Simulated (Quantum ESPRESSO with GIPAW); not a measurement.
# Off-centring in BaHfO3 seen by 17O

In the cubic cell the series varies the shift of Hf along [001] from the centre of its octahedron, all other atoms held. GIPAW with PBEsol and plane-wave PAW files from pslibrary 1.0.0 recipes (Ba spn, Hf spn, O n), cutoffs 55 and 330 Ry, a 6×6×6 mesh in every shielding run (Quantum ESPRESSO with GIPAW, a patched development version), without spin-orbit coupling. The atoms are held where the series puts them. The cells were built for this series from an entry of the Crystallography Open Database, taken as a prototype, and need not be stable phases. The shielding is averaged over all O atoms of the cell.

One member of the series, BaHfO3 (P4mm) at 0.12 Å, as used in the shielding run:

```xyz
5
Lattice="4.1913 0.0000 0.0000 0.0000 4.1913 0.0000 0.0000 0.0000 4.1913" Properties=species:S:1:pos:R:3 pbc="T T T"
Ba    0.0000    0.0000    0.0000
Hf    2.0957    2.0957    2.2157
O     2.0957    2.0957    0.0000
O     2.0957    0.0000    2.0957
O     0.0000    2.0957    2.0957
```

```
shift d (Å)  d² (Å²)  mean σ_iso of O (ppm)
          0   0.0000                      ?
       0.03   0.0009                -124.29
       0.06   0.0036                -124.13
       0.09   0.0081                -123.84
       0.12   0.0144                -123.42
       0.15   0.0225                -122.88
       0.18   0.0324                -122.28
       0.21   0.0441                -121.69
       0.24   0.0576                -121.15
```

**Task.** Fit mean σ_iso of O against x, the square of the shift in Å²; judge whether a straight line is enough, and predict the withheld row (x = 0.0000 Å²).

1. The 8 known rows give Σx = 0.1836, Σy = -983.68, Σx² = 0.00710532 and Σxy = -22.410522.

2. Slope b = (nΣxy − ΣxΣy)/(nΣx² − (Σx)²) = 57.037 and intercept a = (Σy − bΣx)/n = -124.269 ppm.

3. Residuals y − a − bx, in the order of the table: -0.07, -0.07, -0.03, +0.03, +0.11, +0.14, +0.06, -0.17 ppm; r.m.s. 0.096 ppm, R² = 0.992. They bend, and a quadratic term takes most of them away: y = -124.39402 + 74.47102 x − 309.7251 x², r.m.s. 0.025 ppm.

4. At x = 0.0000 Å², outside the fitted range, the line gives -124.27 ppm and the parabola -124.39 ppm.

5. The run gives -124.34 ppm. The line misses by +0.07 ppm, the parabola by -0.05 ppm; that is 2.2 times the r.m.s. of the parabola, as is common when a fit is carried past its data. Verdict: the parabola fits better, but on this row the two forms can't be told apart.

Between neighbouring rows of the full table the slope is +0.56 ppm for 0.01 Å² of d² at the low end and +0.4 at the high end. The cubic cell has a mirror across the shift, so a quantity of the moved atom, or a mean over an element, is even in d: hence the fit against d². The macroscopic shape term is left out. It is common to all sites of a cell; for a sphere, judged roughly from the xx and yy parts of the valence susceptibility, it lies between 6.6 and 7.5 ppm in these runs. That change is not small against the trend.

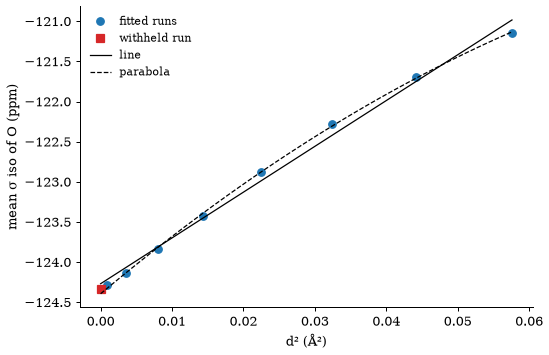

mean σ_iso of O against d².

Wall times in the study that this comes from, which may hold more runs than are used here (PBEsol, BaHfO3, 5 atoms, k-mesh 6×6×6, cutoff 55 Ry), on shared hosts:

| program | run | hardware | runs | wall time |
| --- | --- | --- | --- | --- |
| Quantum ESPRESSO's pw.x | SCF | 4 MPI ranks of Arm Neoverse V1 | 12 | 30 to 96 s each |
| Quantum ESPRESSO's gipaw.x | NMR shieldings | 4 MPI ranks of Arm Neoverse V1 | 6 | 3.8 to 7.9 min each |
| Quantum ESPRESSO's pw.x | SCF | 4 MPI ranks of Arm Neoverse V2 | 6 | 30 to 79 s each |
| Quantum ESPRESSO's gipaw.x | NMR shieldings | 4 MPI ranks of Arm Neoverse V2 | 3 | 6.1 to 6.7 min each |

Each time is that of one step. Some steps read the files of earlier runs, which need not all be listed here.

[Logs are printed without paths, hosts, clocks, repeated set-up lines and the standing remarks that a program may print on its own settings, such as how far it seeks lower states.]

[Hosts, paths, dates, database ids (printed as entryN), source tags and the programs' standing remarks are cut or masked in the printed files.]

[This study's Quantum ESPRESSO runs used a patched development version (8.0dev).]
